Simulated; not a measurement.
# V_O(1) in NbInO₄: formation energy and charge states

An O vacancy (V_O(1)) in NbInO₄ (P2/c), in a supercell of 48 atoms, by r²SCAN, at geometries from PBEsol. The number in brackets tells inequivalent sites apart, in the order of the run's input. Formation energies are given with chemical potentials of the pure elements. For O this is the O-rich limit, where the defect costs the most; other conditions shift all charge states alike. Each straight piece belongs to one charge state, whose charge is the slope; dots mark the transition levels.

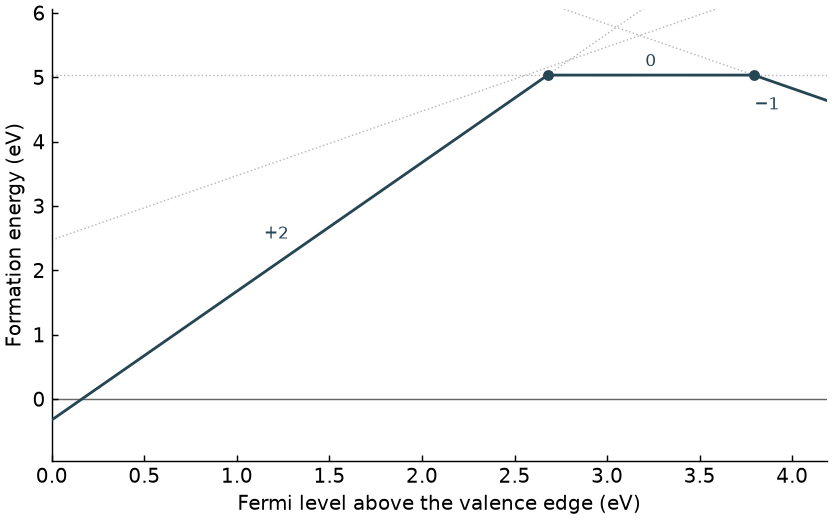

**Which charge state is the lowest with the Fermi level 2.5 eV above the valence edge, and what does the defect cost there?** +2, at 4.68 eV.

**Where is the level ε(+2/0)?** 2.68 eV above the valence edge, which is 1.51 eV below the conduction edge.

**Does it act as a donor or an acceptor when the Fermi level is in the middle of the gap?** As a donor: it is positively charged.

Where a line runs below zero the crystal would take up the defect until the Fermi level has moved. Charge states from +2 to −1 were run. The corrections for finite cell size reach 0.22 eV. The gap is 4.19 eV in r²SCAN, as a rule still less than the measured one.

Values given without a source come from calculations.

Measured cost of this study's runs, whether or not they are used above, all on 4 threads of Arm Neoverse V2, shared host:

| run | level | formula | atoms | charge | k-mesh | cutoff | wall time |
| --- | --- | --- | --- | --- | --- | --- | --- |
| SCF | r2SCAN, spin-polarised | Nb8In8O31 | 47 | -1 | 1×1×1 | 500 eV | 29 s |
| SCF | r2SCAN | Nb8In8O31 | 47 | 0 | 1×1×1 | 500 eV | 9.2 s |
| SCF | r2SCAN, spin-polarised | Nb8In8O31 | 47 | +1 | 1×1×1 | 500 eV | 33 s |
| SCF | r2SCAN | Nb8In8O31 | 47 | +2 | 1×1×1 | 500 eV | 9.5 s |
| SCF | r2SCAN | NbInO4 | 48 | 0 | 1×1×1 | 500 eV | 10 s |
| place-levels (post-processing) | r2SCAN | Nb8In8O31 | 47 | 0 | – | – | 0.31 s |

Each time is that of one step. Some steps read the files of earlier runs, which need not all be listed here.
